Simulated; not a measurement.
A series of runs on LiMgBN2 (I-4m2).

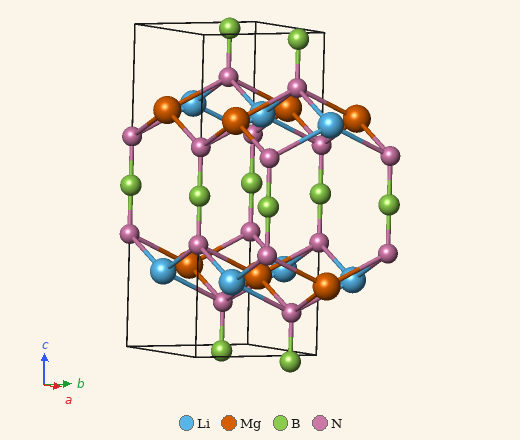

The structure (lithium blue, magnesium orange, boron green, nitrogen pink). 2×1×1 conventional cells are drawn. Some periodic images of atoms are drawn too.

```xyz
5
Lattice="-1.9097 1.9097 4.4435 1.9097 -1.9097 4.4435 1.9097 1.9097 -4.4435" Properties=species:S:1:pos:R:3 pbc="T T T"
Li    1.9097    0.0000    2.2218
Mg    0.0000    1.9097    2.2218
B     0.0000    0.0000    4.4435
N     0.0000    0.0000    5.7878
N     0.0000    0.0000    3.0992
```

The cell and positions are those that the Materials Project relaxed with its own functionals (PBE, PBE+U or r2SCAN), kept fixed.

Gaps on one mesh (6×6×6 mesh, 270 empty bands, screening to 150 eV, PAW set soft_1 files) as the start is changed. Program: an electronic-structure code.

```csv
run,exact-exchange fraction,start gap (eV),G0W0 gap (eV)
PBE,0,2.603,4.291
PBE with 30 % exact exchange,0.3,4.808,5.199
PBE with 35 % exact exchange,0.35,5.186,5.329
PBE with 50 % exact exchange,0.5,6.337,5.687
PBE with 90 % exact exchange,0.9,9.499,6.469
```

Fit the last column against the exact-exchange fraction by a straight line and predict the withheld run, PBE with 40 % exact exchange (exact-exchange fraction = 0.4). How good is the prediction?

Least squares: the means are x = 0.41 and y = 5.395 eV; Σ(x − x̄)(y − ȳ) = 1.031 and Σ(x − x̄)² = 0.432, so the slope is 2.386.

G0W0: 4.417 +2.3856 x eV, with an r.m.s. residual of 0.091 eV. It predicts 5.371 eV; the run gave 5.453 eV, a miss of +0.082 eV, 4 % of the range of the series. The prediction is good.

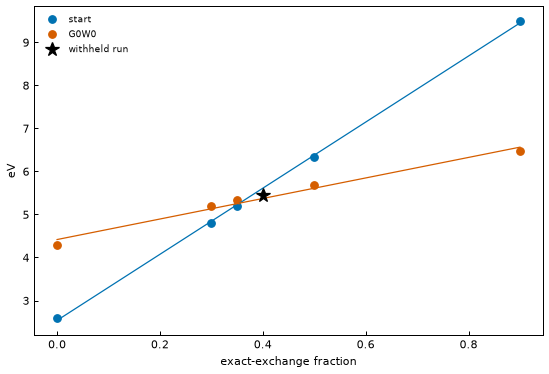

The fit and the withheld run.

The start's gap rises by 7.68 eV per unit and the G0W0 gap by 2.39 eV, 31 % of it: G0W0 removes part of the dependence on its start, not all.

Limits: not at the basis limit.

Wall times in the study that this comes from, which may hold more runs than are used here (G0W0, LiMgBN2, 5 atoms, k-mesh 6×6×6, cutoff 420 eV, 270 empty bands, screening cutoff 150 eV, contour deformation), all on 1 × NVIDIA H100 80GB HBM3 (shared by up to 6 runs) with 2 threads of AMD EPYC 7R13 (Zen 3), shared host:

| level | runs | wall time |
| --- | --- | --- |
| PBE | 1 | 82 s |
| PBE-type hybrid | 5 | 90 s to 2 min each |

[Paths, hosts, dates, memory and timing lines, banners, echoed tables and standing remarks are left out of the program output.]

[Logs are printed without paths, hosts, clocks, repeated set-up lines and the standing remarks that a program may print on its own settings, such as how far it seeks lower states.]

[Runs of the session that timed out or met a known fault of the program may be left out.]

[Cells called generated may have been cut or substituted from an entry of the Crystallography Open Database or the Materials Project.]

[Hosts, paths, dates, database ids (printed as entryN), source tags and the programs' standing remarks are cut or masked in the printed files.]
